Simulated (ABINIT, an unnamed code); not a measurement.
# HfO2 (Fm-3m): elastic constants by linear response, part 2 of 3

How stiff is HfO2 (Fm-3m), and how do its ions respond?

ABINIT 10.8.3; DFT LDA, scalar-relativistic, plane waves, PseudoDojo norm-conserving pseudopotentials.

So far. Step 5 (Linear response at Γ): The acoustic modes at Γ come out as far as 2.1 cm⁻¹ from zero, where they should vanish, a small numerical error; the Born charges miss their sum rule by 6.5e-4 e, which is good. The relaxed cell has a = 4.962 Å (conventional setting).

### Step 6. Zone-centre analysis

anaddb reads the merged derivatives, imposes the acoustic sum rule and charge neutrality, and adds the LO-TO term along chosen directions. Relaxed-ion constants follow from the clamped ones, the internal strain and the force constants.

Input file anaddb.abi:

```
ddb_filepath "gamma_DDB"
output_file "anaddb.abo"
outdata_prefix "anaddb"
asr 1
chneut 1
enunit 2
eivec 1
nph1l 1
qph1l 0.0 0.0 0.0 1.0
dieflag 3
nph2l 3
qph2l 
    1.0 0.0 0.0 0.0
    0.0 0.0 1.0 0.0
    1.0 1.0 1.0 0.0
elaflag 3
instrflag 1
```

Input file mrgddb.in:

```
gamma_DDB
merged
2
dfpt_gammao_DS2_DDB
gso_DDB
```

On the command line:

```
> mrgddb < mrgddb.in > mrgddb.log
> OMP_NUM_THREADS=1 anaddb anaddb.abi > anaddb.log
```

anaddb.abo, the main output file:

```text
[banners, grids, parts of the stress and lines that vanish by symmetry left out]
-outvars_anaddb: echo values of input variables ----------------------

 Flags :
[...]
Dielectric Tensor and Effective Charges
[...]
Effective charge tensors after
[...]
Phonon wavevector (reduced coordinates) :  0.00000  0.00000  0.00000
 Phonon energies in Hartree :
[...]
Phonon energies in meV     :
-  0.000000E+00  0.000000E+00  0.000000E+00  3.207221E+01  3.207221E+01
-  3.207221E+01  7.581128E+01  7.581128E+01  7.581128E+01
 Phonon frequencies in cm-1    :
-  0.000000E+00  0.000000E+00  0.000000E+00  2.586798E+02  2.586798E+02
-  2.586798E+02  6.114592E+02  6.114592E+02  6.114592E+02
 Phonon frequencies in Thz     :
-  0.000000E+00  0.000000E+00  0.000000E+00  7.755026E+00  7.755026E+00
-  7.755026E+00  1.833109E+01  1.833109E+01  1.833109E+01
 Phonon energies in Kelvin  :
-  0.000000E+00  0.000000E+00  0.000000E+00  3.721826E+02  3.721826E+02
-  3.721826E+02  8.797533E+02  8.797533E+02  8.797533E+02
[...]
-  1  0.00000000E+00  0.00000000E+00 -1.61437885E-03
-     0.00000000E+00  0.00000000E+00  0.00000000E+00
-  2  0.00000000E+00  0.00000000E+00 -1.61437868E-03
-     0.00000000E+00  0.00000000E+00  0.00000000E+00
-  3  0.00000000E+00  0.00000000E+00 -1.61437868E-03
-     0.00000000E+00  0.00000000E+00  0.00000000E+00
[...]
-  1  2.99197581E-07 -1.61437882E-03  0.00000000E+00
-     0.00000000E+00  0.00000000E+00  0.00000000E+00
-  2  2.99197550E-07 -1.61437866E-03  0.00000000E+00
-     0.00000000E+00  0.00000000E+00  0.00000000E+00
-  3  2.99197550E-07 -1.61437866E-03  0.00000000E+00
-     0.00000000E+00  0.00000000E+00  0.00000000E+00
[...]
-  1  1.61437882E-03  2.99197202E-07  0.00000000E+00
-     0.00000000E+00  0.00000000E+00  0.00000000E+00
-  2  1.61437866E-03  2.99197170E-07  0.00000000E+00
-     0.00000000E+00  0.00000000E+00  0.00000000E+00
-  3  1.61437866E-03  2.99197170E-07  0.00000000E+00
-     0.00000000E+00  0.00000000E+00  0.00000000E+00
[...]
-  1  0.00000000E+00  0.00000000E+00  6.83542171E-04
-     0.00000000E+00  0.00000000E+00  0.00000000E+00
[...]
-     0.00000000E+00  0.00000000E+00  0.00000000E+00
[...]
-     0.00000000E+00  0.00000000E+00  0.00000000E+00
[...]
-     0.00000000E+00  0.00000000E+00  0.00000000E+00
[...]
-     0.00000000E+00  0.00000000E+00  0.00000000E+00
[...]
-     1          0.000000     0.000000    -0.000000     0.000000
-     2          0.000000    -0.000000    -0.000000     0.000000
-     3          0.000000     0.000000     0.000000     0.000000
-     4          0.000146    -0.000432     4.587001     4.587001
-     5          0.000135    -4.587001    -0.000432     4.587001
-     6          4.587001     0.000135    -0.000146     4.587001
-     7         -0.000000    -0.000000     0.000000     0.000000
-     8          0.000000    -0.000000     0.000000     0.000000
-     9         -0.000000    -0.000000     0.000000     0.000000
[...]
-   1     Real    0.0000E+00  0.0000E+00  0.0000E+00  0.0000E+00  0.0000E+00  0.0000E+00  0.0000E+00
[...]
-   2     Real    0.0000E+00  0.0000E+00  0.0000E+00  0.0000E+00  0.0000E+00  0.0000E+00  0.0000E+00
[...]
-   3     Real    0.0000E+00  0.0000E+00  0.0000E+00  0.0000E+00  0.0000E+00  0.0000E+00  0.0000E+00
[...]
-   4     Real    6.2877E-13  5.5030E-12  6.2159E-04 -1.8601E-12  1.9770E-08 -5.8486E-08  6.2159E-04
[...]
-   5     Real    5.3643E-13  6.2159E-04  5.5031E-12 -1.8260E-08 -1.7182E-12  5.8487E-08  6.2159E-04
[...]
-   6     Real    6.2159E-04  5.3654E-13  6.2866E-13  1.8262E-08 -1.9768E-08 -5.8078E-13  6.2159E-04
[...]
-   7     Real    0.0000E+00  0.0000E+00  0.0000E+00  0.0000E+00  0.0000E+00  0.0000E+00  0.0000E+00
[...]
-   8     Real    0.0000E+00  0.0000E+00  0.0000E+00  0.0000E+00  0.0000E+00  0.0000E+00  0.0000E+00
[...]
-   9     Real    0.0000E+00  0.0000E+00  0.0000E+00  0.0000E+00  0.0000E+00  0.0000E+00  0.0000E+00
[...]
Phonon at Gamma, with non-analyticity in the
[...]
Phonon energies in Hartree :
[...]
Phonon energies in meV     :
-  0.000000E+00  0.000000E+00  0.000000E+00  3.207221E+01  3.207221E+01
[...]
Phonon frequencies in cm-1    :
[...]
Phonon frequencies in Thz     :
[...]
Phonon energies in Kelvin  :
[...]
Phonon at Gamma, with non-analyticity in the
[...]
Phonon energies in Hartree :
[...]
Phonon energies in meV     :
-  0.000000E+00  0.000000E+00  0.000000E+00  3.207221E+01  3.207221E+01
[...]
Phonon frequencies in cm-1    :
-  0.000000E+00  0.000000E+00  0.000000E+00  2.586798E+02  2.586798E+02
[...]
Phonon frequencies in Thz     :
-  0.000000E+00  0.000000E+00  0.000000E+00  7.755026E+00  7.755026E+00
[...]
Phonon energies in Kelvin  :
-  0.000000E+00  0.000000E+00  0.000000E+00  3.721826E+02  3.721826E+02
[...]
-     0.00000000E+00  0.00000000E+00  0.00000000E+00
[...]
-     0.00000000E+00  0.00000000E+00  0.00000000E+00
[...]
Phonon at Gamma, with non-analyticity in the
[...]
Phonon energies in Hartree :
[...]
Phonon energies in meV     :
-  0.000000E+00  0.000000E+00  0.000000E+00  3.207221E+01  3.207221E+01
-  7.581128E+01  7.581128E+01  7.581128E+01  7.998922E+01
 Phonon frequencies in cm-1    :
-  0.000000E+00  0.000000E+00  0.000000E+00  2.586798E+02  2.586798E+02
-  6.114592E+02  6.114592E+02  6.114592E+02  6.451566E+02
 Phonon frequencies in Thz     :
-  0.000000E+00  0.000000E+00  0.000000E+00  7.755026E+00  7.755026E+00
-  1.833109E+01  1.833109E+01  1.833109E+01  1.934131E+01
 Phonon energies in Kelvin  :
-  0.000000E+00  0.000000E+00  0.000000E+00  3.721826E+02  3.721826E+02
-  8.797533E+02  8.797533E+02  8.797533E+02  9.282364E+02
[...]
-  1  0.00000000E+00  3.88644926E-07 -1.61437880E-03
-     0.00000000E+00  0.00000000E+00  0.00000000E+00
-  2  0.00000000E+00  3.88597748E-07 -1.61437868E-03
-     0.00000000E+00  0.00000000E+00  0.00000000E+00
[...]
-     0.00000000E+00  0.00000000E+00  0.00000000E+00
[...]
-     0.00000000E+00  0.00000000E+00  0.00000000E+00
[...]
-  2  4.14050279E-03 -8.48209243E-07 -9.95316885E-07
-     0.00000000E+00  0.00000000E+00  0.00000000E+00
-  3 -4.14050279E-03  8.48209243E-07  9.95316885E-07
-     0.00000000E+00  0.00000000E+00  0.00000000E+00
[...]
Direction                     Dielectric constant
[...]
Elastic Tensor (clamped ion) (unit:10^2GP):
[...]
Elastic Tensor (relaxed ion) (unit:10^2GP):
[...]
-0.0000000  -0.0000000  -0.0000000  -0.0000000   1.2381281   0.0000000
   0.0000000   0.0000000  -0.0000000  -0.0000000   0.0000000   1.2381281
-
```

This step gave:

```
mean static dielectric constant      : 32.51
highest mode moved by the LO-TO term : 645.2 cm⁻¹
```

No LO-TO term; unit eigenvectors of the mass-weighted matrix, from anaddb's displacements. Modes at Γ, with each element's share of the kinetic energy:

| mode | frequency (cm⁻¹) | symmetry | Hf % | O % |
| --- | --- | --- | --- | --- |
| 1 | 0.0 | acoustic | 85 | 15 |
| 2 | 0.0 | acoustic | 85 | 15 |
| 3 | 0.0 | acoustic | 85 | 15 |
| 4 | 258.7 | T1u | 15 | 85 |
| 5 | 258.7 | T1u | 15 | 85 |
| 6 | 258.7 | T1u | 15 | 85 |
| 7 | 611.5 | T2g | 0 | 100 |
| 8 | 611.5 | T2g | 0 | 100 |
| 9 | 611.5 | T2g | 0 | 100 |

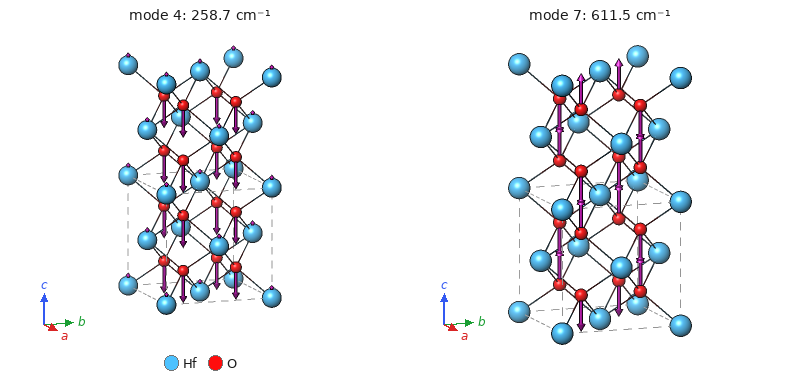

Displacement patterns of modes 4 and 7 at Γ; arrows are exaggerated. 1×1×2 conventional cells are drawn. Some periodic images of atoms are drawn too.

Trace of the oscillator strength, degenerate modes summed. Infrared lines, with heights relative to the strongest:

| position (cm⁻¹) | lines merged | IR intensity, relative |
| --- | --- | --- |
| 259 | 3 | 100 |
| 612 | 3 | 0.0 |

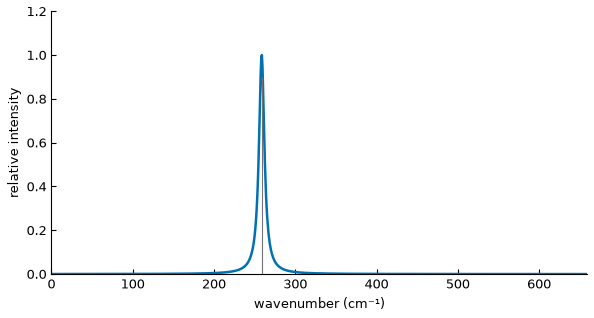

The infrared spectrum, broadened with Lorentzians of width 8 cm⁻¹; bars mark the lines.

Static dielectric tensor (ions relaxed, fixed cell):

```
32.51  0.00  0.00
 0.00 32.51  0.00
 0.00  0.00 32.51
```

C, clamped ions (GPa):

```
636.0 121.1 121.1   0.0   0.0   0.0
121.1 636.0 121.1   0.0   0.0   0.0
121.1 121.1 636.0   0.0   0.0   0.0
  0.0   0.0   0.0 118.4   0.0   0.0
  0.0   0.0   0.0   0.0 118.4   0.0
  0.0   0.0   0.0   0.0   0.0 118.4
```

C, relaxed ions (GPa):

```
636.0 121.1 121.1   0.0   0.0   0.0
121.1 636.0 121.1   0.0   0.0   0.0
121.1 121.1 636.0   0.0   0.0   0.0
  0.0   0.0   0.0  80.8   0.0   0.0
  0.0   0.0   0.0   0.0  80.8   0.0
  0.0   0.0   0.0   0.0   0.0  80.8
```

The rule moves no optical mode by more than 0.1 cm⁻¹.

### Step 7. Sum rules set otherwise (asr 0)

Without the rule the raw error of the acoustic modes shows.

Changes to anaddb.abi since step 6:

```diff
@@ -3,4 +3,4 @@
 outdata_prefix "anaddb"
-asr 1
-chneut 1
+asr 0
+chneut 0
 enunit 2
```

mrgddb.in is that of step 6.

anaddb.abo, the main output file:

```text
[banners, grids, parts of the stress and lines that vanish by symmetry left out]
-outvars_anaddb: echo values of input variables ----------------------

 Flags :
[...]
Dielectric Tensor and Effective Charges
[...]
Effective charge tensors after
[...]
Phonon wavevector (reduced coordinates) :  0.00000  0.00000  0.00000
 Phonon energies in Hartree :
[...]
Phonon energies in meV     :
-  2.631610E-01  2.631610E-01  2.631610E-01  3.207817E+01  3.207817E+01
-  3.207817E+01  7.581425E+01  7.581425E+01  7.581425E+01
 Phonon frequencies in cm-1    :
-  2.122536E+00  2.122536E+00  2.122536E+00  2.587278E+02  2.587278E+02
-  2.587278E+02  6.114831E+02  6.114831E+02  6.114831E+02
 Phonon frequencies in Thz     :
-  6.363204E-02  6.363204E-02  6.363204E-02  7.756466E+00  7.756466E+00
-  7.756466E+00  1.833180E+01  1.833180E+01  1.833180E+01
 Phonon energies in Kelvin  :
-  3.053856E+00  3.053856E+00  3.053856E+00  3.722516E+02  3.722516E+02
-  3.722516E+02  8.797878E+02  8.797878E+02  8.797878E+02
[...]
-  1  0.00000000E+00  0.00000000E+00 -1.61448595E-03
-     0.00000000E+00  0.00000000E+00  0.00000000E+00
-  2  0.00000000E+00  0.00000000E+00 -1.61378106E-03
-     0.00000000E+00  0.00000000E+00  0.00000000E+00
-  3  0.00000000E+00  0.00000000E+00 -1.61378106E-03
-     0.00000000E+00  0.00000000E+00  0.00000000E+00
[...]
-  1  0.00000000E+00 -1.61448596E-03  0.00000000E+00
-     0.00000000E+00  0.00000000E+00  0.00000000E+00
-  2  0.00000000E+00 -1.61378107E-03  0.00000000E+00
-     0.00000000E+00  0.00000000E+00  0.00000000E+00
-  3  0.00000000E+00 -1.61378107E-03  0.00000000E+00
-     0.00000000E+00  0.00000000E+00  0.00000000E+00
[...]
-  1  1.61448596E-03  0.00000000E+00  0.00000000E+00
-     0.00000000E+00  0.00000000E+00  0.00000000E+00
-  2  1.61378107E-03  0.00000000E+00  0.00000000E+00
-     0.00000000E+00  0.00000000E+00  0.00000000E+00
-  3  1.61378107E-03  0.00000000E+00  0.00000000E+00
-     0.00000000E+00  0.00000000E+00  0.00000000E+00
[...]
-  1  1.36680023E-07 -3.53431386E-07 -6.83289036E-04
-     0.00000000E+00  0.00000000E+00  0.00000000E+00
[...]
-     0.00000000E+00  0.00000000E+00  0.00000000E+00
[...]
-     0.00000000E+00  0.00000000E+00  0.00000000E+00
[...]
-     0.00000000E+00  0.00000000E+00  0.00000000E+00
[...]
-     0.00000000E+00  0.00000000E+00  0.00000000E+00
[...]
-     1          0.000000    -0.000000    -0.001773     0.001773
-     2          0.000000    -0.001773     0.000000     0.001773
-     3          0.001773     0.000000     0.000000     0.001773
-     4          0.000917    -0.002372    -4.586452     4.586452
-     5          0.000799    -4.586452     0.002373     4.586452
-     6          4.586452     0.000800     0.000917     4.586452
-     7         -0.000000     0.000000    -0.000000     0.000000
-     8          0.000000     0.000000     0.000000     0.000000
-     9         -0.000000    -0.000000    -0.000000     0.000000
[...]
-   1     Real    0.0000E+00  0.0000E+00  2.4555E-11  0.0000E+00  0.0000E+00  0.0000E+00  2.4555E-11
[...]
-   2     Real    0.0000E+00  2.4555E-11  0.0000E+00  0.0000E+00  0.0000E+00  0.0000E+00  2.4555E-11
[...]
-   3     Real    2.4555E-11  0.0000E+00  0.0000E+00  0.0000E+00  0.0000E+00  0.0000E+00  2.4555E-11
[...]
-   4     Real    2.4869E-11  1.6628E-10  6.2151E-04 -6.4306E-11 -1.2432E-07  3.2148E-07  6.2151E-04
[...]
-   5     Real    1.8866E-11  6.2151E-04  1.6631E-10 -1.0828E-07  5.6014E-11 -3.2150E-07  6.2151E-04
[...]
-   6     Real    6.2151E-04  1.8888E-11  2.4846E-11  1.0835E-07  1.2427E-07  2.1663E-11  6.2151E-04
[...]
-   7     Real    0.0000E+00  0.0000E+00  0.0000E+00  0.0000E+00  0.0000E+00  0.0000E+00  0.0000E+00
[...]
-   8     Real    0.0000E+00  0.0000E+00  0.0000E+00  0.0000E+00  0.0000E+00  0.0000E+00  0.0000E+00
[...]
-   9     Real    0.0000E+00  0.0000E+00  0.0000E+00  0.0000E+00  0.0000E+00  0.0000E+00  0.0000E+00
[...]
Phonon at Gamma, with non-analyticity in the
[...]
Phonon energies in Hartree :
[...]
Phonon energies in meV     :
-  2.631610E-01  2.631610E-01  2.632258E-01  3.207817E+01  3.207817E+01
[...]
Phonon frequencies in cm-1    :
[...]
Phonon frequencies in Thz     :
[...]
Phonon energies in Kelvin  :
[...]
Phonon at Gamma, with non-analyticity in the
[...]
Phonon energies in Hartree :
[...]
Phonon energies in meV     :
-  2.631610E-01  2.631610E-01  2.632258E-01  3.207817E+01  3.207817E+01
[...]
Phonon frequencies in cm-1    :
-  2.122536E+00  2.122536E+00  2.123059E+00  2.587278E+02  2.587278E+02
[...]
Phonon frequencies in Thz     :
-  6.363204E-02  6.363204E-02  6.364771E-02  7.756466E+00  7.756466E+00
[...]
Phonon energies in Kelvin  :
-  3.053856E+00  3.053856E+00  3.054608E+00  3.722516E+02  3.722516E+02
[...]
-     0.00000000E+00  0.00000000E+00  0.00000000E+00
[...]
-     0.00000000E+00  0.00000000E+00  0.00000000E+00
[...]
Phonon at Gamma, with non-analyticity in the
[...]
Phonon energies in Hartree :
[...]
Phonon energies in meV     :
-  2.631610E-01  2.631610E-01  2.632258E-01  3.207817E+01  3.207817E+01
-  7.581425E+01  7.581425E+01  7.581425E+01  7.998757E+01
 Phonon frequencies in cm-1    :
-  2.122536E+00  2.122536E+00  2.123059E+00  2.587278E+02  2.587278E+02
-  6.114831E+02  6.114831E+02  6.114831E+02  6.451433E+02
 Phonon frequencies in Thz     :
-  6.363204E-02  6.363204E-02  6.364771E-02  7.756466E+00  7.756466E+00
-  1.833180E+01  1.833180E+01  1.833180E+01  1.934091E+01
 Phonon energies in Kelvin  :
-  3.053856E+00  3.053856E+00  3.054608E+00  3.722516E+02  3.722516E+02
-  8.797878E+02  8.797878E+02  8.797878E+02  9.282172E+02
[...]
-  1  1.59347282E-04  1.05351509E-03 -1.21296304E-03
-     0.00000000E+00  0.00000000E+00  0.00000000E+00
-  2  1.59277695E-04  1.05305510E-03 -1.21243347E-03
-     0.00000000E+00  0.00000000E+00  0.00000000E+00
[...]
-     0.00000000E+00  0.00000000E+00  0.00000000E+00
[...]
-     0.00000000E+00  0.00000000E+00  0.00000000E+00
[...]
-  2  4.14050289E-03 -8.68774273E-07 -2.90573648E-07
-     0.00000000E+00  0.00000000E+00  0.00000000E+00
-  3 -4.14050289E-03  8.68774273E-07  2.90573648E-07
-     0.00000000E+00  0.00000000E+00  0.00000000E+00
[...]
Direction                     Dielectric constant
[...]
Increase cutoff energy or k-points sampling.
[...]
increase cutoff energy or k-points sampling.
[...]
Elastic Tensor (clamped ion) (unit:10^2GP):
[...]
Elastic Tensor (relaxed ion) (unit:10^2GP):
[...]
-0.0000000  -0.0000000  -0.0000000  -0.0000000   1.2380828   0.0000000
   0.0000000   0.0000000  -0.0000000  -0.0000000   0.0000000   1.2380828
-
```

This step gave:

```
mean static dielectric constant : 32.49
```

Zone-centre frequencies as printed; negative means imaginary. Modes:

| mode | frequency (cm⁻¹) |
| --- | --- |
| 1 | 2.12 |
| 2 | 2.12 |
| 3 | 2.12 |
| 4 | 258.7 |
| 5 | 258.7 |
| 6 | 258.7 |
| 7 | 611.5 |
| 8 | 611.5 |
| 9 | 611.5 |

[end of part 2 of 3]

[Host names and launcher messages were left out of these logs when they were recorded.]

[Logs are printed without paths, hosts, clocks, repeated set-up lines and the standing remarks that a program may print on its own settings, such as how far it seeks lower states.]

[Hosts, paths, dates, database ids (printed as entryN), source tags and the programs' standing remarks are cut or masked in the printed files.]
